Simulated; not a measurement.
## GdScSi: single-point calculation

The run: single-point calculation of GdScSi (I4/mmm, 6 atoms in the cell). Method and program: DFT PBEsol, scalar-relativistic, plane waves, PAW, spin-polarised.

The structure derives from a Materials Project entry. Figures and captions count atoms from 1; the log counts them from 0 in places.

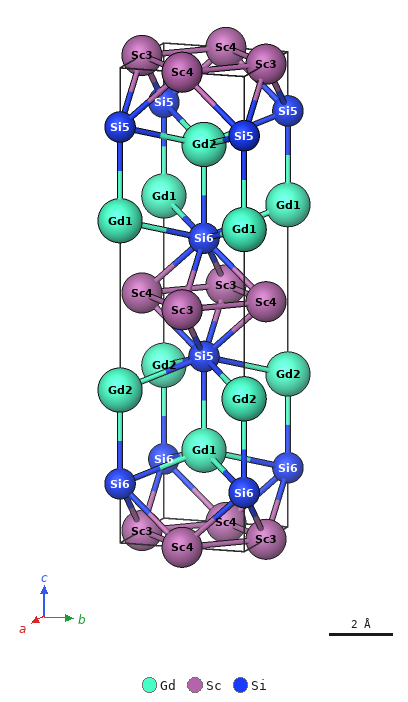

Figure 1. The structure (ball-and-stick view of the cell 2 times as large as that of the calculation, set on its symmetry axes, seen slightly off an axis; atoms are numbered from 1 in the order of the input). An atom can appear more than once, as a periodic image. Near neighbours in the periodic cell (some may lie outside the picture): Gd has 5 Si at 3.08 to 3.11 Å; Sc has 4 Sc at 3.00 Å and 4 Si at 2.88 Å; Si has 5 Gd at 3.08 to 3.11 Å and 4 Sc at 2.88 Å.

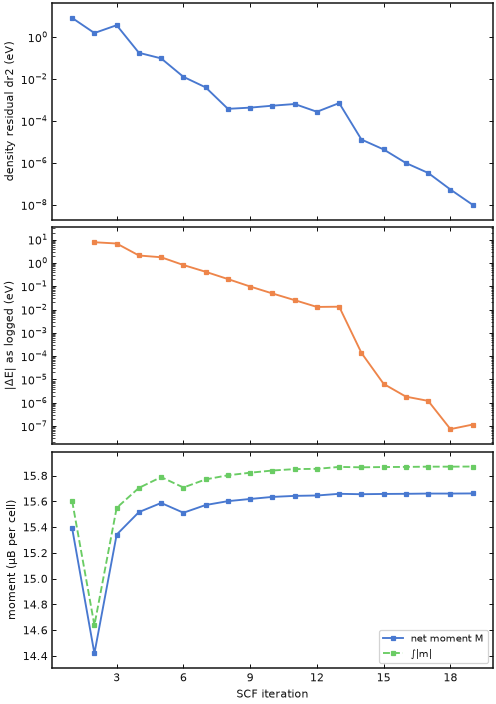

Figure 2. Convergence of the self-consistent field: density residual dr2, size of the energy change and magnetic moment against the SCF iteration. The residual falls unevenly and jumps up by a factor of two or more 2 times on the way down. The net moment goes from 15.4 to 15.7 μB per cell.

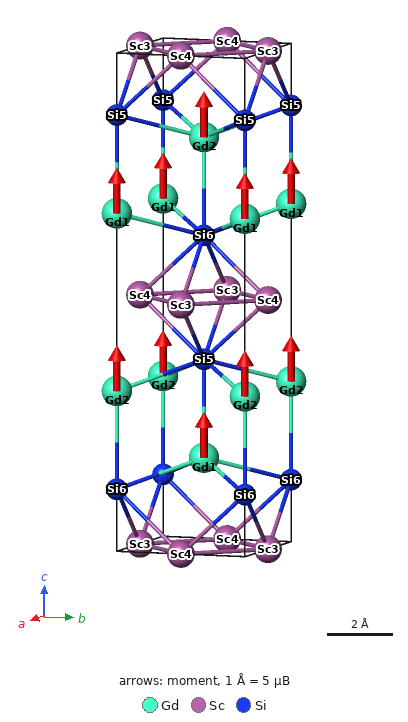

Figure 3. Magnetic moments of the sites as red arrows (ball-and-stick view of the cell 2 times as large as that of the calculation, set on its symmetry axes, seen slightly off an axis; atoms are numbered from 1 in the order of the input); small moments hardly show. The run is collinear, so the axis drawn is arbitrary. Site moments: Gd1, Gd2 (7.19 μB); Sc3, Sc4 (0.13 μB). They are counted near the atoms and needn't add up to the moment of the cell.

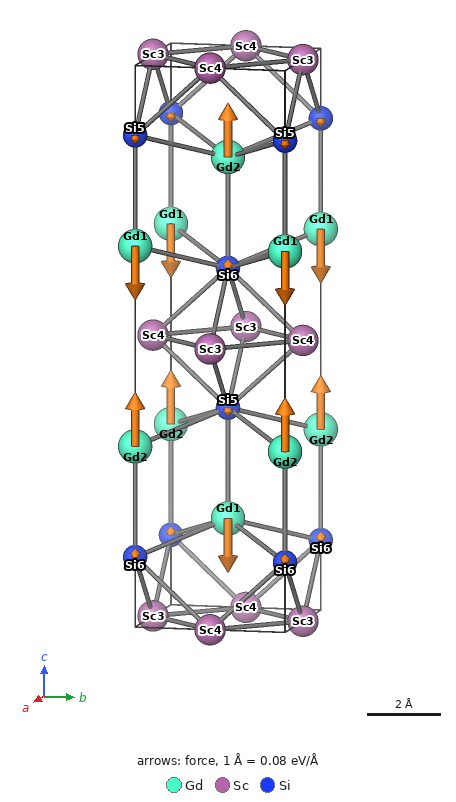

Figure 4. Forces on the atoms as orange arrows (ball-and-stick view of the cell 2 times as large as that of the calculation, set on its symmetry axes, seen slightly off an axis; atoms are numbered from 1 in the order of the input). The largest act on Gd1, Gd2 (0.12 eV/Å). The geometry is not a stationary point of this energy.

These pictures come from the run below.

### Input
```yaml
crystal:
  lattice:
    - [-2.12098208, 2.12098208, 7.81766542]
    - [2.12098208, -2.12098208, 7.81766542]
    - [2.12098208, 2.12098208, -7.81766542]
  atoms:
    - { symbol: Gd, position: [0.67821398, 0.67821398, 0.0], spin: 7.0 }
    - { symbol: Gd, position: [0.32178602, 0.32178602, 0.0], spin: 7.0 }
    - { symbol: Sc, position: [0.0, 0.5, 0.5] }
    - { symbol: Sc, position: [0.5, 0.0, 0.5] }
    - { symbol: Si, position: [0.87551332, 0.87551332, 0.0] }
    - { symbol: Si, position: [0.12448668, 0.12448668, 0.0] }
basis:
  ecutwfc: 420
kpoints:
  mp_grid: { grid: [6, 6, 6] }
hamiltonian:
  xc: pbesol
scf:
  occupations: { method: gaussian, width: 0.1 }
  lower_state_search: "off"
output:
  forces: true
  stress: true
  eigenvalues: true
  populations: true
  hubbard: { sites: [{ species: Gd, l: f }] }
magnetization:
  spin_polarized: true
```

Launch command:
```bash
dft run input.yaml --threads 8 --pin off --max-ram 14336MiB --backend cpu --events-out ev --progress --plain --runs-dir out
```

### The program's output
```
basis.fft_grid_basis auto: the FFT boxes are laid along the combinations [[1, 0, 1], [0, 1, 1], [0, 0, 1]] of the cell's own vectors, 4.242, 4.242 and 8.373 Å long. The dense box has 30×30×60 points. Along the cell's own vectors, as sized, it would have 60×60×60, 4.00 times as many. Of the 16 symmetry operations that the crystal satisfies within crystal.symmetry.tolerance (time reversal apart; of a slab, those that keep its plane) the dense box along the cell's own vectors carries 16, and the one as laid loses 12 of those. basis.fft_grid_basis: typed keeps the cell's own vectors: state it where this run's energies or levels are differenced outside the engine with another run's, or held beside a run that keeps those vectors.
Gd: projections on atomic orbitals take those of the free atom [Kr 4d10] 4f7 5s2 5p6 5d1 6s2, of charge +0.00 (hamiltonian.pseudopotentials.projection_atoms); the dataset's partial waves leave at most 2.5e-4 of an orbital's norm unspanned inside its sphere
Engine: dft, aarch64-unknown-linux-gnu
Pseudopotentials: kind: paw
Pseudopotential: Gd, paw, valence charge 18, recommended cutoff 420 eV (normal), Gd.paw
Pseudopotential: Sc, paw, valence charge 11, recommended cutoff 420 eV (normal), Sc.paw
Pseudopotential: Si, paw, valence charge 4, recommended cutoff 420 eV (normal), Si.paw
Functional definition: PBEsol
  exchange = pbesol_x
  correlation = pbesol_c
Crystal: 6 atoms, lattice volume = 140.673 Å³
Basis set: ecut = 420 eV, 2699 PW (Γ), FFT grids on a1+a3, a2+a3, a3, exchange–correlation on 60×60×120 points (8 copies of the dense FFT grid, shifted against one another)
Bands: 48, of which v1, the nominal top of the filled ones, is band 33 counted from 1 (32 counted from 0)
Symmetry: 16 space group operations
Space group: I4/mmm (ITA 139), of the structure as read, at distance tolerance 5.2e-5 Å
Magnetic group: BNS 139.531 (UNI 1191), of the structure as read, at distance tolerance 5.2e-5 Å
k-points: 30 of 216
Non-local potential: Gd, projectors of the file, l = 0: 3, l = 1: 2, l = 2: 2, l = 3: 3
Non-local potential: Sc, projectors of the file, l = 0: 3, l = 1: 2, l = 2: 3, l = 3: 1
Non-local potential: Si, projectors of the file, l = 0: 2, l = 1: 2, l = 2: 2
PAW form: soft (Blöchl's): semilocal exchange-correlation on the pseudo side does not see the compensation charge
PAW frozen core: Gd, regenerated for the run's functional, and the local potential with it (the file was generated under x = pbe(κ = 0.804, μ = 0.2195149727645171), c = pbe(β = 0.06672455060314922))
PAW frozen core: Sc, regenerated for the run's functional, and the local potential with it (the file was generated under x = pbe(κ = 0.804, μ = 0.2195149727645171), c = pbe(β = 0.06672455060314922))
PAW frozen core: Si, regenerated for the run's functional, and the local potential with it (the file was generated under x = pbe(κ = 0.804, μ = 0.2195149727645171), c = pbe(β = 0.06672455060314922))
PAW one-centre angular grid: Gd, 590 points (default); XC on 64 Gauss nodes
PAW one-centre angular grid: Sc, 590 points (default); XC on 64 Gauss nodes
PAW one-centre angular grid: Si, 110 points (default); XC on 64 Gauss nodes
Initial density: superposition of atomic densities (chi_scale 0.1, normalization cell, long waves kept (reshape's long-wave potential 0.00 eV rms))
Starting moments: Σ|m| = 14 μB on 2 of 6 sites
Initial wavefunctions: pseudopotential atomic-orbital guess
Functional: x = pbesol(κ = 0.804, μ = 0.12345679012345678), c = pbesol(β = 0.046)
SCF iter   1: F=—  HF=-23921.237710 eV  |F-HF|=—  |Δ(HF+E_count)|=         —  Δρ=2.01e-1 (↑1.64e-1 ↓2.01e-1)  dr2=8.17e0  dr2_m=4.26e1  M=15.390 μB ∫|m|=15.602 μB  β_m=1.00  ethr=3.10e-3  ⟨swp⟩=6.5  Hψ=12298  notcnv=0
preconditioner: auto → Kerker (q_TF=auto, 2.405 Å⁻¹)  [metal: Δε(μ)=0.006 eV  Ē_g=6.302 eV  σ=0.100 eV  W_gap=0.03  n_scr=32 (ndim 8)  ℏωp=19.8 eV  f_vac=0.000  D(μ)=6.70/eV (n_scr^D=50)]
spin=Collinear: Kerker preconditioning applied to the charge; magnetization (m = ρ↑ − ρ↓) channel mixes plain (no charge-response kernel on spin).
SCF iter   2: F=—  HF=-23913.572753 eV  |F-HF|=—  |Δ(HF+E_count)|=    7.66e0  Δρ=1.37e-2 (↑1.37e-2 ↓1.23e-2)  dr2=1.56e0  dr2_m=5.86e-2  M=14.418 μB ∫|m|=14.637 μB  β_m=0.30  ethr=3.10e-3  ⟨swp⟩=2.6  Hψ=6459  notcnv=0  defer=169
SCF iter   3: F=—  HF=-23920.330370 eV  |F-HF|=—  |Δ(HF+E_count)|=    6.76e0  Δρ=2.65e-2 (↑8.47e-3 ↓2.65e-2)  dr2=3.68e0  dr2_m=2.02e-1  M=15.341 μB ∫|m|=15.549 μB  β_m=1.00  ethr=2.37e-3  ⟨swp⟩=2.7  Hψ=5692  notcnv=0  defer=174
SCF iter   4: F=—  HF=-23922.404453 eV  |F-HF|=—  |Δ(HF+E_count)|=    2.07e0  Δρ=6.44e-3 (↑6.44e-3 ↓4.25e-3)  dr2=1.78e-1  dr2_m=4.86e-3  M=15.516 μB ∫|m|=15.704 μB  β_m=1.00  ethr=2.37e-3  ⟨swp⟩=3.4  Hψ=5245  notcnv=0  defer=175
SCF iter   5: F=—  HF=-23924.147240 eV  |F-HF|=—  |Δ(HF+E_count)|=    1.74e0  Δρ=4.31e-3 (↑4.31e-3 ↓4.05e-3)  dr2=9.63e-2  dr2_m=7.12e-4  M=15.587 μB ∫|m|=15.788 μB  β_m=1.00  ethr=2.69e-4  ⟨swp⟩=2.1  Hψ=5107  notcnv=0  defer=171
SCF iter   6: F=—  HF=-23924.955340 eV  |F-HF|=—  |Δ(HF+E_count)|=   8.08e-1  Δρ=3.39e-3 (↑9.05e-4 ↓3.39e-3)  dr2=1.27e-2  dr2_m=3.48e-3  M=15.511 μB ∫|m|=15.707 μB  β_m=0.30  ethr=1.46e-4  ⟨swp⟩=2.0  Hψ=4672  notcnv=0  defer=172
SCF iter   7: F=—  HF=-23925.369399 eV  |F-HF|=—  |Δ(HF+E_count)|=   4.14e-1  Δρ=1.18e-3 (↑1.07e-3 ↓1.18e-3)  dr2=3.99e-3  dr2_m=1.11e-3  M=15.571 μB ∫|m|=15.770 μB  β_m=1.00  ethr=1.93e-5  ⟨swp⟩=2.0  Hψ=4810  notcnv=0  defer=172
SCF iter   8: F=—  HF=-23925.571041 eV  |F-HF|=—  |Δ(HF+E_count)|=   2.02e-1  Δρ=4.64e-4 (↑4.64e-4 ↓3.54e-4)  dr2=3.78e-4  dr2_m=1.56e-4  M=15.601 μB ∫|m|=15.802 μB  β_m=1.00  ethr=6.04e-6  ⟨swp⟩=2.0  Hψ=5117  notcnv=0  defer=172
SCF iter   9: F=—  HF=-23925.667850 eV  |F-HF|=—  |Δ(HF+E_count)|=   9.68e-2  Δρ=2.90e-4 (↑2.26e-4 ↓2.90e-4)  dr2=4.32e-4  dr2_m=5.90e-5  M=15.618 μB ∫|m|=15.822 μB  β_m=1.00  ethr=5.72e-7  ⟨swp⟩=2.0  Hψ=4597  notcnv=0  defer=172
SCF iter  10: F=—  HF=-23925.716685 eV  |F-HF|=—  |Δ(HF+E_count)|=   4.88e-2  Δρ=3.59e-4 (↑2.39e-4 ↓3.59e-4)  dr2=5.34e-4  dr2_m=2.31e-5  M=15.634 μB ∫|m|=15.839 μB  β_m=1.00  ethr=5.72e-7  ⟨swp⟩=2.0  Hψ=5028  notcnv=0  defer=172
SCF iter  11: F=—  HF=-23925.741852 eV  |F-HF|=—  |Δ(HF+E_count)|=   2.52e-2  Δρ=3.04e-4 (↑2.67e-4 ↓3.04e-4)  dr2=6.42e-4  dr2_m=9.07e-6  M=15.642 μB ∫|m|=15.850 μB  β_m=0.30  ethr=5.72e-7  ⟨swp⟩=2.0  Hψ=4352  notcnv=0  defer=172
Mixer restart at iter 11: flushing history
spin-set hold released at iteration 11 (site moments contracting): the magnetisation degrees of freedom join the quasi-Newton model from the next iteration; the mixer history was flushed
SCF iter  12: F=—  HF=-23925.754794 eV  |F-HF|=—  |Δ(HF+E_count)|=   1.29e-2  Δρ=2.17e-4 (↑1.90e-4 ↓2.17e-4)  dr2=2.74e-4  dr2_m=9.87e-6  M=15.645 μB ∫|m|=15.852 μB  β_m=0.65  ethr=5.72e-7  ⟨swp⟩=2.0  Hψ=4280  notcnv=0  defer=172
SCF iter  13: F=—  HF=-23925.767983 eV  |F-HF|=—  |Δ(HF+E_count)|=   1.32e-2  Δρ=3.58e-4 (↑2.71e-4 ↓3.58e-4)  dr2=7.12e-4  dr2_m=1.37e-5  M=15.658 μB ∫|m|=15.867 μB  β_m=0.55  ethr=4.16e-7  ⟨swp⟩=2.0  Hψ=5099  notcnv=0  defer=172
SCF iter  14: F=—  HF=-23925.767845 eV  |F-HF|=—  |Δ(HF+E_count)|=   1.38e-4  Δρ=7.99e-5 (↑5.58e-5 ↓7.99e-5)  dr2=1.30e-5  dr2_m=3.88e-6  M=15.655 μB ∫|m|=15.864 μB  β_m=0.71  ethr=4.16e-7  ⟨swp⟩=2.1  Hψ=4566  notcnv=0  defer=173
SCF iter  15: F=—  HF=-23925.767838 eV  |F-HF|=—  |Δ(HF+E_count)|=   6.45e-6  Δρ=4.35e-5 (↑4.35e-5 ↓3.59e-5)  dr2=4.36e-6  dr2_m=1.34e-6  M=15.657 μB ∫|m|=15.866 μB  β_m=0.83  ethr=1.97e-8  ⟨swp⟩=2.1  Hψ=4247  notcnv=0  defer=173
SCF iter  16: F=—  HF=-23925.767840 eV  |F-HF|=—  |Δ(HF+E_count)|=   1.84e-6  Δρ=2.40e-5 (↑1.51e-5 ↓2.40e-5)  dr2=9.84e-7  dr2_m=4.13e-7  M=15.658 μB ∫|m|=15.867 μB  β_m=0.92  ethr=6.61e-9  ⟨swp⟩=2.0  Hψ=4584  notcnv=0  defer=173
SCF iter  17: F=—  HF=-23925.767842 eV  |F-HF|=—  |Δ(HF+E_count)|=   1.21e-6  Δρ=1.40e-5 (↑1.40e-5 ↓7.03e-6)  dr2=3.31e-7  dr2_m=1.02e-7  M=15.660 μB ∫|m|=15.869 μB  β_m=0.85  ethr=1.49e-9  ⟨swp⟩=2.0  Hψ=4604  notcnv=0  defer=173
iter 18 met the thresholds in force, and the SCF goes on: an eigenvalue changes by 0.75 meV, over its tolerance of 0.50 meV (output.eigenvalues, Limitations)
SCF iter  18: F=-23925.767842 eV  HF=-23925.767842 eV  |F-HF|=2.16e-8  |Δ(HF+E_count)|=   7.45e-8  Δρ=6.76e-6 (↑6.05e-6 ↓6.76e-6)  dr2=5.36e-8  dr2_m=4.13e-8  M=15.660 μB ∫|m|=15.869 μB  β_m=0.92  ethr=1.52e-10  ⟨swp⟩=12.0  Hψ=14108  notcnv=0
SCF iter  19: F=-23925.767842 eV  HF=-23925.767842 eV  |F-HF|=4.82e-9  |Δ(HF+E_count)|=   1.17e-7  Δρ=2.31e-6 (↑2.31e-6 ↓1.87e-6)  dr2=9.99e-9  dr2_m=4.49e-9  M=15.661 μB ∫|m|=15.870 μB  ethr=8.13e-11  ⟨swp⟩=3.0  Hψ=9962  notcnv=0
SCF 1 converged in 19 iterations: F = -23925.767842 eV  dr2 = 9.99e-9
  greatest PAW one-centre occupation: 0.998 electrons in one spin orbital (limit 2), on the Gd atom at site 1 (counted from 0), in its partial waves of l = 0
SCF converged after 19 iterations
an eigenvalue changed by more than its tolerance at an iteration that met the thresholds in force, so the SCF went on 1 time: the last check found none over its tolerance
Magnetization: 15.6607 μB (40.8303 up, 25.1697 down)
Absolute magnetization: 15.8747 μB (∫|ρ↑−ρ↓|, with the PAW one-centre terms)
Spin contamination: 0.0804 ħ² per cell (⟨S²⟩ above its minimum at these occupations)
Per-site moments (μB) at R_I (Å): [(7.193092535180906, 1.2724966878581299), (7.193092535180907, 1.2724966878581287), (0.13445943985812328, 1.1874699823986774), (0.13445943985812409, 1.1874699823986774), (-0.045166524791047394, 1.1874699823986774), (-0.04516652479104671, 1.1874699823986776)]
Free energy (F): -23925.767842 eV
Harris-Foulkes:  -23925.767842 eV  (|F-HF|=4.82e-9)
Internal energy: -23925.743255 eV  (E = F + TS)
E sigma→0 (E₀):  -23925.755548 eV
Entropy (-TS):   -0.024587 eV (-4.098 meV/atom)
Fermi energy:    10.838490 eV
--- Per-component energies (eV) ---
  E_band       = -364.751851
  E_kinetic    = 1408.762396
  E_local      = -6175.923153  (includes V_loc(G=0)·N_el)
  E_nonlocal   = 801.237118
  E_hartree    = 2452.519966
  E_xc         = -780.333058
  E_vxc        = -856.863026  (∫ρ·V_xc dr)
  E_paw        = -15554.731943  (= ΣΔE_a)
  E_vpaw       = -447.009256  (= ΣTr[D̂ρ^β])
  E_aug_tail   = 0.000033  (compensation charges beyond the density's cutoff)
  E_ewald      = -6078.918127
  E_core_change = 1.643513  (= ΣΔE_core)
  E_smearing   = -0.024587  (= −TS)
  E_closure    = -0.000000  (closes the sum)
  Σ components = -23925.767842   (vs F -23925.767842, Δ=0.00e0)
--- Forces (eV/Å), atoms counted from 1 ---
  atom   1  Gd     0.00000000    -0.00000000    -0.12232704
  atom   2  Gd    -0.00000000     0.00000000     0.12232704
  atom   3  Sc     0.00000000     0.00000000     0.00000000
  atom   4  Sc     0.00000000     0.00000000     0.00000000
  atom   5  Si     0.00000000     0.00000000    -0.02003332
  atom   6  Si    -0.00000000    -0.00000000     0.02003332
  max |Σ_I F_I| component: 3.12e-17 eV/Å
--- Stress (GPa, compression-positive) ---
       -3.316028       0.000000       0.000000
        0.000000      -3.316028       0.000000
       -0.000000       0.000000      -3.286065
  P = ⅓ Tr σ = -3.3060 GPa (-33.060 kbar)
--- Band table (eV; the first three rows and the last of 60) ---
  k-point 0 ↑: bands = ["-38.4388", "-38.3277", "-34.1765", "-34.1509", "-17.3551", "-17.3551", "-17.1605", "-17.0387", "-16.9439", "-16.9439", "-11.6693", "-11.6123", "-11.6123", "-11.5149", "-11.4788", "-11.4788", "2.3818", "3.6936", "6.2141", "6.2256", "6.2256", "6.2323", "6.2420", "6.2420", "6.2473", "6.2550", "6.2621", "6.2816", "6.2816", "6.2835", "6.2835", "6.2916", "6.7239", "8.7755", "9.4386", "9.5084", "9.5084", "9.8553", "10.4481", "10.4481", "10.5115", "10.7617", "11.2145", "11.9576", "11.9576", "12.6951", "13.8135", "13.8135"]
  k-point 1 ↑: bands = ["-38.4248", "-38.3414", "-34.1721", "-34.1530", "-17.3735", "-17.2447", "-17.1445", "-17.0667", "-17.0531", "-16.9331", "-11.6735", "-11.6367", "-11.6318", "-11.5119", "-11.4902", "-11.4898", "2.8070", "3.8871", "6.2217", "6.2220", "6.2307", "6.2333", "6.2392", "6.2498", "6.2522", "6.2550", "6.2597", "6.2784", "6.2786", "6.2799", "6.2841", "6.2943", "7.1468", "8.6460", "8.9314", "9.1199", "9.1892", "9.3945", "9.7489", "10.2978", "10.8161", "11.0072", "11.1627", "12.1262", "12.3745", "13.0879", "13.6220", "13.7122"]
  k-point 2 ↑: bands = ["-38.3964", "-38.3686", "-34.1635", "-34.1571", "-17.4131", "-17.3028", "-17.1123", "-17.0818", "-17.0198", "-16.9104", "-11.6952", "-11.6853", "-11.6185", "-11.5595", "-11.5132", "-11.4900", "3.6133", "4.0191", "6.2335", "6.2353", "6.2381", "6.2427", "6.2521", "6.2558", "6.2566", "6.2580", "6.2626", "6.2738", "6.2809", "6.2813", "6.2837", "6.3007", "7.9869", "8.1262", "8.1359", "8.3104", "9.1295", "9.3919", "10.0573", "10.4057", "10.4368", "10.5679", "11.2911", "11.6167", "12.9745", "13.2755", "13.3316", "13.5413"]
  k-point 29 ↓: bands = ["-38.3302", "-38.2196", "-31.0244", "-30.9919", "-17.2421", "-17.2421", "-17.0493", "-16.9303", "-16.8271", "-16.8271", "-9.2838", "-9.2576", "-9.2576", "-9.1251", "-9.1007", "-9.1007", "2.8925", "3.2941", "7.3353", "9.0934", "9.4834", "9.4834", "9.5813", "10.2944", "10.6918", "10.7120", "10.7120", "11.0876", "11.3303", "11.3303", "11.3327", "11.3415", "11.4204", "11.4381", "11.5171", "11.5171", "11.5663", "11.5817", "11.5817", "11.6906", "11.6906", "11.9134", "12.4006", "13.3502", "13.3502", "13.5016", "13.5898", "13.5898"]
--- Löwdin populations: 6 sites ---
  site symbol       q [e]    m [muB]
     0     Gd     17.7385     7.6480
     1     Gd     17.7385     7.6480
     2     Sc     10.4782     0.2102
     3     Sc     10.4782     0.2102
     4     Si      4.6416    -0.0738
     5     Si      4.6416    -0.0738
  spilling = 0.004296 (of n_electrons = 66.000000)
--- Occupation matrices: 2 shells (Löwdin-built; ε = 2.00e-2, provisional) ---
  Gd0 f_4F: site group C4v (4mm)
  Gd0 f_4F up     Tr n = 6.9940  λ = 0.999 0.999 0.999 0.999 0.999 0.999 0.999  [7× z3 0.14 E(0.57)]
  Gd0 f_4F dn     Tr n = 0.0924  λ = 0.004 0.010 0.010 0.014 0.017 0.017 0.021  [7× z3 0.14 E(0.57)]
  Gd1 f_4F: site group C4v (4mm)
  Gd1 f_4F up     Tr n = 6.9940  λ = 0.999 0.999 0.999 0.999 0.999 0.999 0.999  [7× z3 0.14 E(0.57)]
  Gd1 f_4F dn     Tr n = 0.0924  λ = 0.004 0.010 0.010 0.014 0.017 0.017 0.021  [7× z3 0.14 E(0.57)]
  Tr n, λ and their labels are of the run-group-symmetrised matrices; stabiliser: 16 of 32 elements of G0×{1,Θ} (closed), max defect 2.9e-15 at τ = 4.2e-3
```

### Key numbers

| quantity | value |
| --- | --- |
| outcome | converged |
| space group (tolerance 0.01 Å) | I4/mmm (139) |
| electrons treated | 66 |
| free energy | −23925.7678 eV |
| Fermi energy | 10.838 eV |
| gap on the k-point mesh | none (metallic) |
| net moment of the cell | 15.66 μB |
| integrated absolute moment | 15.87 μB |
| pressure | −3.31 GPa |
| largest force (length of the vector) | 0.122 eV/Å |
| hardware | 8 threads of Arm Neoverse V2, 24 GiB of memory available, shared host |
| wall time | 7.1 s (CPU time 52 s) |
| peak memory | 0.9 GiB |

### Remarks

The electronic state found may not be the lowest one.
